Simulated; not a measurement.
# Run report: Mg₃Ag₄, single-point calculation

- system: Mg₃Ag₄ (slab, 7 atoms in the cell)
- method: DFT PBE, scalar-relativistic, plane waves, PAW, no spin polarisation

The structure derives from an entry of the Crystallography Open Database. It belongs to a series of runs on one base structure; here: clean surface. Figures and captions count atoms from 1; the log counts them from 0 in places.

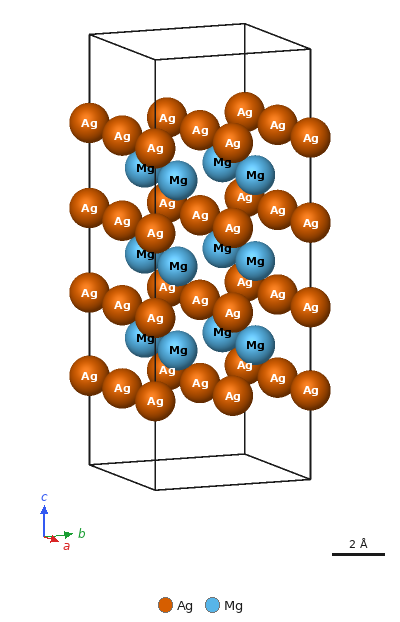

Figure 1. The input geometry (spheres-only view of the 2 × 2 repeat of the cell, with the vacuum cut short, seen slightly off an axis). An atom can appear more than once, as a periodic image.

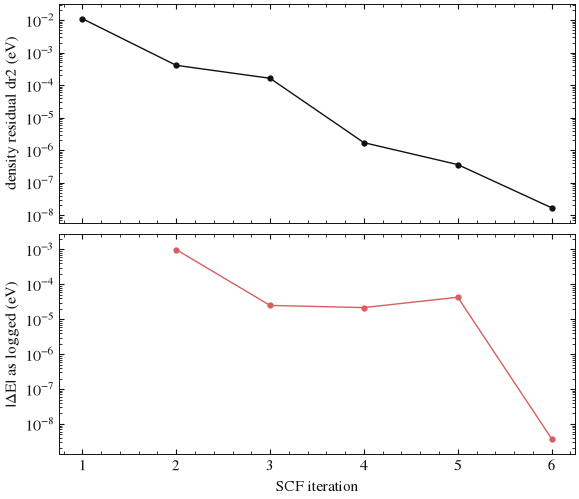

Figure 2. Convergence of the self-consistent field: density residual dr2 and size of the energy change against the SCF iteration. The residual falls at every step.

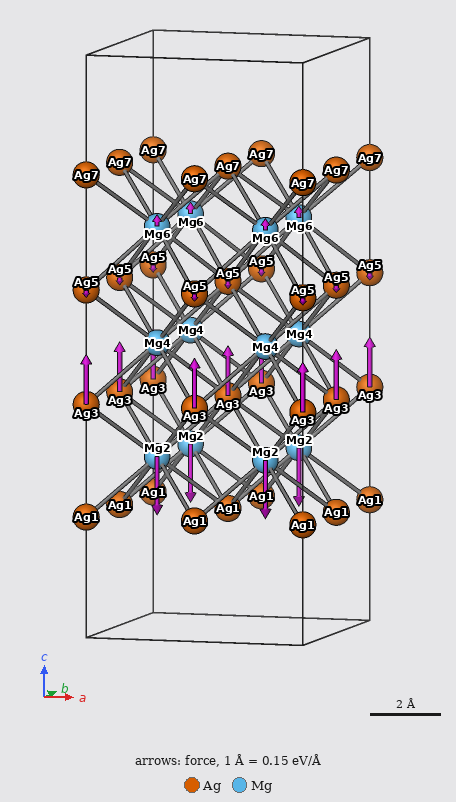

Figure 3. Forces on the atoms as pink arrows (ball-and-stick view of the 2 × 2 repeat of the cell, with the vacuum cut short, seen slightly off an axis; atoms are numbered from 1 in the order of the input); the smallest are left out. The largest act on Mg2 (0.26 eV/Å); Ag3 (0.22 eV/Å). The geometry is not a stationary point of this energy.

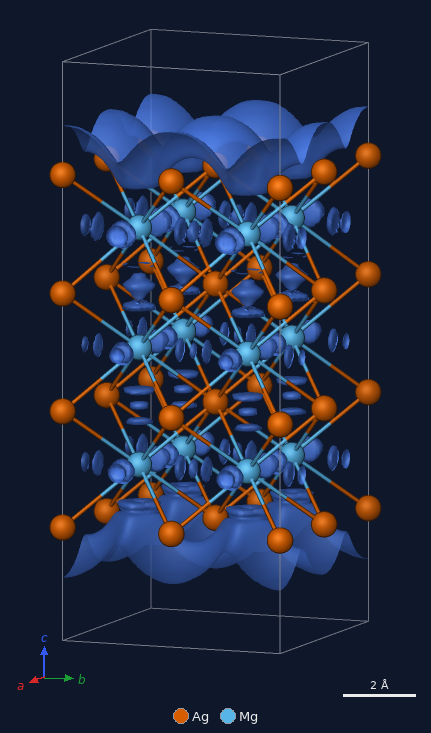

Figure 4. Isosurface of the valence pseudo-density at 0.1 e/Å³ (blue), seen slightly off an axis. Sticks mark near contacts. At this value the density is joined into sheets; it holds about 100 % of the electrons treated as valence (semicore included). On the grid the lowest density along these lines, outside the cores, is 0.13 e/Å³ (Mg–Ag, 2.83 Å) and 0.13 e/Å³ (Mg–Ag, 2.89 Å). In a PAW calculation such maps are meaningful between the atoms, not at the nuclei.

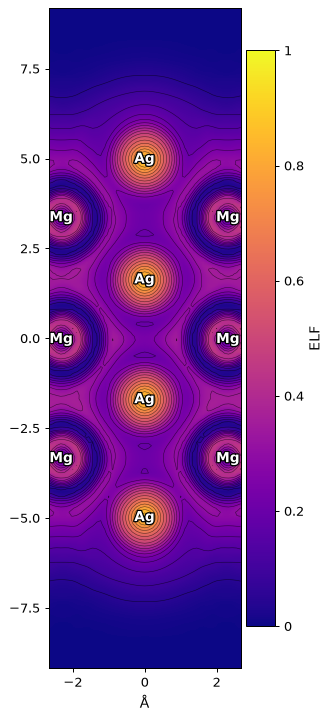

Figure 5. Electron localisation function on the (11̄0) plane of the calculation cell, a cut from vacuum to vacuum. Mg–Ag (2.83 Å): the ELF is about 0.30 at the midpoint; no shared electron pair. Mg–Ag (2.89 Å): the ELF is about 0.30 at the midpoint; no localised pair between them. The strong features right at Ag lie inside the PAW spheres (semicore, d or f shells) and say nothing about bonding.

The input and output of the run follow.

### Input
```yaml
crystal:
  lattice:
    - [3.28, 0.0, 0.0]
    - [0.0, 3.28, 0.0]
    - [0.0, 0.0, 26.8400001152]
  atoms:
    - { symbol: Ag, position: [0.0, 0.0, 0.3166915039] }
    - { symbol: Mg, position: [0.5, 0.5, 0.3777943394] }
    - { symbol: Ag, position: [0.0, 0.0, 0.4388971645] }
    - { symbol: Mg, position: [0.5, 0.5, 0.5012758354] }
    - { symbol: Ag, position: [0.0, 0.0, 0.5631009357] }
    - { symbol: Mg, position: [0.5, 0.5, 0.6275292222] }
    - { symbol: Ag, position: [0.0, 0.0, 0.6880803862] }
basis:
  ecutwfc: 420.0
  fft_grid_basis: typed
kpoints:
  mp_grid: { grid: [15, 15, 1] }
hamiltonian:
  xc: pbe
  pseudopotentials: { kind: paw }
scf:
  occupations: { method: gaussian, width: 0.1 }
output:
  forces: true
  eigenvalues: true
  band_densities:
    - { e_range: [-2.0, -1.0] }
    - { e_range: [-1.0, -0.5] }
    - { e_range: [-0.5, -0.25] }
    - { e_range: [-0.25, 0.0] }
    - { e_range: [0.0, 0.25] }
    - { e_range: [0.25, 0.5] }
    - { e_range: [0.5, 1.0] }
    - { e_range: [1.0, 1.5] }
  band_residual_tolerance: 1.0e-05
  write_potential: true
  elf: true
  write_density: true
  volumetric_format: npy
efield:
  axis: 3
  dipole_correction: true
  ramp_width: 0.04
checkpoint:
  read: start.run
  write: ck
  compress: false
  write_wavefunctions: false
  write_every: 100000
```

Run as:
```bash
dft run input.yaml --threads 1 --pin off --max-ram 2211MiB --backend cpu --events-out ev --progress --plain --runs-dir out
```

### The program's output
```
Engine: dft, aarch64-unknown-linux-gnu
Pseudopotentials: kind: paw
Pseudopotential: Ag, paw, valence charge 19, recommended cutoff 420 eV (normal), Ag.paw
Pseudopotential: Mg, paw, valence charge 10, recommended cutoff 420 eV (normal), Mg.paw
Functional definition: PBE
  parameter kappa = 0.804
  parameter beta = 0.06672455060314922
  exchange = pbe_x(kappa = kappa, mu = beta*pi^2/3)
  correlation = pbe_c(beta = beta)
Crystal: 7 atoms, lattice volume = 288.755 Å³
Basis set: ecut = 420 eV, 5697 PW (Γ), exchange–correlation on 48×48×360 points (8 copies of the dense FFT grid, shifted against one another)
Bands: 64, of which v1, the nominal top of the filled ones, is band 53 counted from 1 (52 counted from 0)
Symmetry: 8 space group operations
Space group: P4mm (ITA 99), of the structure as read, at distance tolerance 6.6e-5 Å
k-points: 36 of 225
Non-local potential: Ag, projectors of the file, l = 0: 3, l = 1: 2, l = 2: 2, l = 3: 1
Non-local potential: Mg, projectors of the file, l = 0: 3, l = 1: 2, l = 2: 1
PAW form: soft (Blöchl's): semilocal exchange-correlation on the pseudo side does not see the compensation charge
PAW one-centre angular grid: Ag, 590 points (default); XC on 64 Gauss nodes
PAW one-centre angular grid: Mg, 110 points (default); XC on 64 Gauss nodes
Initial density: read from a saved state, or passed on in memory by an earlier SCF of this step, an earlier step, the calling program or the single point that the run made first
Stability of the state it starts from, as read at its close in the unpolarized treatment: not read negative (Ritz values of 1 − χ₀K, real part plus size of imaginary part, from 1.0 to 1.3, by its mixing steps under the symmetry group of the SCF that read it)
Initial wavefunctions: pseudopotential atomic-orbital guess
Functional: x = pbe(κ = 0.804, μ = 0.2195149727645171), c = pbe(β = 0.06672455060314922)
iter 1 solved again at ethr=1.13e-5 eV; its pass at ethr=3.10e-3 eV (dr2=1.20e-2 eV) is discarded
SCF iter   1: F=—  HF=-36133.902308 eV  |F-HF|=—  |Δ(HF+E_count)|=         —  Δρ=5.15e-4  dr2=1.11e-2  ethr=1.13e-5  p=0.001 e·Å  D=7.96e-4 V/Å  ΔV_dip=-0.02 eV  dr2_dipole=8.35e-6  V_vac-E_F(+/−)=4.08/4.10 eV  ⟨swp⟩=3.0  Hψ=14689  notcnv=0
efield: sawtooth ramp at fractional position 0.9800 (handed on by an earlier solve), width 0.0400; the density the first Hamiltonian is built on has a dipole p = 0.001 e·Å; the dipole correction subtracts the counter field D = 7.96e-4 V/Å, which shifts the + side's vacuum level by -0.02 eV against the − side's; the planar-averaged density in the ramp window peaks in size at 4.4e-7 e/Å³
preconditioner: auto → LDOS  [metal: Δε(μ)=0.013 eV  Ē_g=8.277 eV  σ=0.100 eV  W_gap=0.07  n_scr=62 (ndim 8)  ℏωp=15.5 eV  f_vac=0.516  D(μ)=2.49/eV (n_scr^D=10)  β→1.0]
SCF iter   2: F=—  HF=-36133.901319 eV  |F-HF|=—  |Δ(HF+E_count)|=   9.89e-4  Δρ=2.72e-4  dr2=4.08e-4  ethr=1.05e-5  p=0.001 e·Å  D=8.26e-4 V/Å  ΔV_dip=-0.02 eV  dr2_dipole=1.08e-6  V_vac-E_F(+/−)=4.11/4.13 eV  ⟨swp⟩=1.7  Hψ=2399  notcnv=0
SCF iter   3: F=—  HF=-36133.901344 eV  |F-HF|=—  |Δ(HF+E_count)|=   2.49e-5  Δρ=2.36e-4  dr2=1.63e-4  ethr=3.84e-7  p=0.001 e·Å  D=7.93e-4 V/Å  ΔV_dip=-0.02 eV  dr2_dipole=2.86e-8  V_vac-E_F(+/−)=4.11/4.13 eV  ⟨swp⟩=2.1  Hψ=4401  notcnv=0
SCF iter   4: F=—  HF=-36133.901322 eV  |F-HF|=—  |Δ(HF+E_count)|=   2.16e-5  Δρ=1.89e-5  dr2=1.71e-6  ethr=1.54e-7  p=0.001 e·Å  D=8.02e-4 V/Å  ΔV_dip=-0.02 eV  dr2_dipole=9.31e-10  V_vac-E_F(+/−)=4.11/4.13 eV  ⟨swp⟩=2.0  Hψ=3861  notcnv=0
SCF iter   5: F=—  HF=-36133.901365 eV  |F-HF|=—  |Δ(HF+E_count)|=   4.27e-5  Δρ=1.05e-5  dr2=3.62e-7  ethr=9.43e-11  p=0.001 e·Å  D=8.05e-4 V/Å  ΔV_dip=-0.02 eV  dr2_dipole=7.72e-10  V_vac-E_F(+/−)=4.11/4.13 eV  ⟨swp⟩=26.3  Hψ=21606  notcnv=0
SCF iter   6: F=-36133.901365 eV  HF=-36133.901365 eV  |F-HF|=2.88e-8  |Δ(HF+E_count)|=   3.78e-9  Δρ=2.66e-6  dr2=1.70e-8  ethr=9.43e-11  p=0.001 e·Å  D=8.05e-4 V/Å  ΔV_dip=-0.02 eV  dr2_dipole=9.00e-12  V_vac-E_F(+/−)=4.11/4.13 eV  ⟨swp⟩=18.6  Hψ=17861  notcnv=0
SCF 1 converged in 6 iterations: F = -36133.901365 eV  dr2 = 1.70e-8
  greatest PAW one-centre occupation: 1.001 electrons in one spin orbital (limit 2), on the Ag atom at site 2 (counted from 0), in its partial waves of l = 0
WARN: The output density's exchange-correlation potential varies sharply where the density is thin. Do not read a vacuum level from v_tot or v_xc, or from such a field of the output density. On a cell that repeats whose density bears no net charge and no dipole along the vacuum's axis use v_es (v_loc + v_h of the components); under efield.dipole_correction with no amplitude use v_es + v_field, which holds any external_charges[].barrier, or the levels of the report's work_function block, which leave it out; under a non-zero efield.amplitude the vacuum is tilted and has no level; on a cell that repeats and bears such a dipole with no correction it is tilted too, and efield.dipole_correction with no amplitude gives each side of its ramp a level where efield: is served; in a cell that repeats whose density bears a net charge (total_charge, or a fill off its count) it is curved and has none; of a slab under crystal.periodic whose density bears no net charge use v_es, which has a level on each side, short of where the two are joined; of another it falls or rises all the way out and has none; of a slab beside external_charges read slab_vacuum_level instead, which it has where they leave it neutral. The grid or the basis barely resolves most such structure, and the values can differ between equally converged runs; as a rule a tighter scf.convergence.dr2_threshold does not remove it. Where the density itself ripples (under the LDA too) a higher basis.ecutwfc lessens it. The files hold the spikes' plane waves up to the density's cutoff. Files: v_tot_of_output_density and the like, and their columns of v_z.tsv (output.write_potential); v_xc_of_output_density and the like, and their columns of v_comp_z.tsv (output.write_potential_components). Measured: with its Gaussian average of σ = 0.25 Å subtracted twice, the exchange-correlation potential is over 0.1 eV at 18 of the grid points where the equally averaged density (valence and model cores) is under 1e-3 e/Å³, and 0.307 eV at the most among them, at an averaged density of 6.1e-9 e/Å³. The input density's (outcome.potential() and, of a run that writes arrays, v_tot and v_xc) is over 0.1 eV, so measured, at 43 points of its own thin density, 0.132 eV at the most. See output.write_potential in the manual, Limitations
SCF converged after 6 iterations
Free energy (F): -36133.901365 eV
Harris-Foulkes:  -36133.901365 eV  (|F-HF|=2.88e-8)
Internal energy: -36133.889498 eV  (E = F + TS)
E sigma→0 (E₀):  -36133.895432 eV
Entropy (-TS):   -0.011867 eV (-1.695 meV/atom)
Fermi energy:    3.278302 eV
Dipole field:    D = 0.000809 V/Å  (p = 0.001290 e·Å, saw-weighted, corrected)
Work function:   Φ+ = 4.1089 eV   Φ− = 4.1306 eV
Levels:          The Fermi level and band energies are counted from a zero that moves with the ramp; work functions are not
--- Per-component energies (eV) ---
  E_band       = -3170.978625
  E_kinetic    = 2335.756678
  E_local      = -142983.215960  (includes V_loc(G=0)·N_el)
  E_nonlocal   = 602.978460
  E_hartree    = 69826.139866
  E_xc         = -825.950483
  E_vxc        = -1050.894440  (∫ρ·V_xc dr)
  E_paw        = -16483.382503  (= ΣΔE_a)
  E_vpaw       = -1727.893102  (= ΣTr[D̂ρ^β])
  E_aug_tail   = 0.001226  (compensation charges beyond the density's cutoff)
  E_efield     = 0.000001  (sawtooth field / dipole correction)
  E_vefield    = -0.004223  (∫n·V_field dr)
  E_ewald      = 51393.783217
  E_smearing   = -0.011867  (= −TS)
  E_closure    = -0.000000  (closes the sum)
  Σ components = -36133.901365   (vs F -36133.901365, Δ=0.00e0)
--- Forces (eV/Å), atoms counted from 1 ---
  atom   1  Ag     0.00000000     0.00000000     0.00050976
  atom   2  Mg    -0.00000000    -0.00000000    -0.25898556
  atom   3  Ag     0.00000000     0.00000000     0.22248864
  atom   4  Mg     0.00000000    -0.00000000     0.01412023
  atom   5  Ag    -0.00000000     0.00000000    -0.03490052
  atom   6  Mg     0.00000000    -0.00000000     0.05378050
  atom   7  Ag     0.00000000     0.00000000     0.00298948
  max |Σ_I F_I| component: 2.53e-6 eV/Å
--- Band table (eV; the first three rows and the last of 36) ---
  k-point 0: bands = ["-89.4072", "-89.3530", "-88.7400", "-88.7197", "-72.5388", "-72.4992", "-72.4918", "-52.8760", "-52.8558", "-52.8558", "-52.8243", "-52.8003", "-52.8003", "-52.2192", "-52.2100", "-52.2100", "-52.1999", "-52.1896", "-52.1896", "-39.2902", "-39.2902", "-39.2859", "-39.2518", "-39.2503", "-39.2503", "-39.2454", "-39.2376", "-39.2376", "-4.3380", "-3.5708", "-2.5234", "-2.4370", "-2.3798", "-2.3253", "-2.1903", "-1.7489", "-1.7376", "-1.7261", "-1.6672", "-1.6672", "-1.4622", "-1.4622", "-1.3955", "-1.3113", "-1.2390", "-0.8698", "-0.8698", "-0.8457", "-0.8457", "-0.6463", "-0.6241", "0.4559", "1.7087", "3.5665", "5.3405", "6.7762", "7.3301", "8.0362", "8.4789", "9.3062", "9.3062", "9.8964", "10.2675", "10.2675"]
  k-point 1: bands = ["-89.4072", "-89.3530", "-88.7400", "-88.7197", "-72.5387", "-72.4992", "-72.4918", "-52.8759", "-52.8566", "-52.8558", "-52.8242", "-52.8011", "-52.8002", "-52.2192", "-52.2107", "-52.2099", "-52.1998", "-52.1904", "-52.1896", "-39.2907", "-39.2901", "-39.2859", "-39.2517", "-39.2509", "-39.2503", "-39.2453", "-39.2381", "-39.2375", "-4.2720", "-3.5104", "-2.4969", "-2.4154", "-2.3480", "-2.3001", "-2.1880", "-1.7431", "-1.7306", "-1.7037", "-1.6847", "-1.6643", "-1.4809", "-1.4595", "-1.3317", "-1.3121", "-1.2591", "-0.8914", "-0.8679", "-0.8677", "-0.8436", "-0.6641", "-0.6417", "0.4791", "1.7780", "3.6396", "5.4092", "6.8418", "7.3918", "8.1046", "8.4722", "8.5890", "9.3624", "9.3895", "9.9622", "10.3502"]
  k-point 2: bands = ["-89.4071", "-89.3529", "-88.7399", "-88.7196", "-72.5386", "-72.4991", "-72.4917", "-52.8757", "-52.8588", "-52.8556", "-52.8240", "-52.8032", "-52.8001", "-52.2190", "-52.2129", "-52.2098", "-52.1997", "-52.1925", "-52.1894", "-39.2923", "-39.2900", "-39.2857", "-39.2524", "-39.2515", "-39.2502", "-39.2452", "-39.2397", "-39.2374", "-4.0780", "-3.3373", "-2.4446", "-2.3513", "-2.2964", "-2.2235", "-2.1733", "-1.7729", "-1.7224", "-1.6559", "-1.6034", "-1.5803", "-1.5149", "-1.4522", "-1.3887", "-1.3149", "-1.1658", "-0.9435", "-0.9205", "-0.8619", "-0.8378", "-0.7133", "-0.6909", "0.5536", "1.9806", "3.8506", "5.6040", "7.0307", "7.1621", "7.5901", "8.0133", "8.3116", "8.7302", "9.1985", "9.6343", "10.1523"]
  k-point 35: bands = ["-89.4057", "-89.3515", "-88.7385", "-88.7182", "-72.5375", "-72.4979", "-72.4905", "-52.8732", "-52.8719", "-52.8719", "-52.8215", "-52.8163", "-52.8163", "-52.2259", "-52.2259", "-52.2166", "-52.2056", "-52.2056", "-52.1972", "-39.3015", "-39.3015", "-39.2838", "-39.2617", "-39.2617", "-39.2495", "-39.2490", "-39.2490", "-39.2433", "-2.7981", "-2.6142", "-2.4092", "-2.3993", "-2.0528", "-2.0436", "-1.9598", "-1.8453", "-1.8188", "-1.4348", "-1.3838", "-1.3824", "-1.3184", "-1.3173", "-0.8833", "-0.8246", "-0.7784", "-0.6548", "-0.2859", "-0.2660", "2.3457", "2.7745", "3.2841", "3.8366", "4.2873", "4.4820", "4.8512", "5.3313", "5.6600", "5.7349", "6.0699", "6.3768", "6.9162", "7.7506", "8.0576", "8.2258"]
--- Band densities, each state counted as filled ---
  window                                       electrons  max residual (eV)  cut levels
  e_range: [-2, -1]                             2.142222             3.4e-9           0
  e_range: [-1, -0.5]                           0.960000             3.5e-9           0
  e_range: [-0.5, -0.25]                        0.604444             3.5e-9           0
  e_range: [-0.25, 0]                           0.711111             3.0e-9           0
  e_range: [0, 0.25]                            0.533333             1.8e-6           0
  e_range: [0.25, 0.5]                          0.471111             3.3e-6           0
  e_range: [0.5, 1]                             1.173333             3.0e-6           0
  e_range: [1, 1.5]                             0.960000             2.5e-6           0
```

### File band_densities.tsv
```
# window	n_electrons	max_residual_ev	n_cut_levels
# fermi_ev = 3.278302
# range_zeros_ev = 3.278302
# range_zeros_ev: from where a range's energies are measured, in spin up and in spin down where the run solves two channels
e_range_-2_-1	2.142222	3.378e-9	0
e_range_-1_-0.5	0.960000	3.491e-9	0
e_range_-0.5_-0.25	0.604444	3.453e-9	0
e_range_-0.25_0	0.711111	3.002e-9	0
e_range_0_0.25	0.533333	1.789e-6	0
e_range_0.25_0.5	0.471111	3.328e-6	0
e_range_0.5_1	1.173333	3.023e-6	0
e_range_1_1.5	0.960000	2.530e-6	0
```

### Key numbers

```json
{"quantity": "outcome", "value": "converged"}
{"quantity": "electrons treated", "value": "106"}
{"quantity": "free energy", "value": "−36133.9014 eV"}
{"quantity": "work function, top face", "value": "4.11 eV"}
{"quantity": "work function, bottom face", "value": "4.13 eV"}
{"quantity": "Fermi energy", "value": "3.278 eV"}
{"quantity": "gap on the k-point mesh", "value": "none (metallic)"}
{"quantity": "work function (upper face)", "value": "4.11 eV"}
{"quantity": "largest force (length of the vector)", "value": "0.259 eV/Å"}
{"quantity": "hardware", "value": "1 thread of Arm Neoverse N1, 98 GiB of memory available, shared host"}
{"quantity": "wall time", "value": "2.9 min"}
{"quantity": "peak memory", "value": "0.71 GiB"}
```

### Notes

Notes on the run: the exchange-correlation potential is rough where the density is thin.
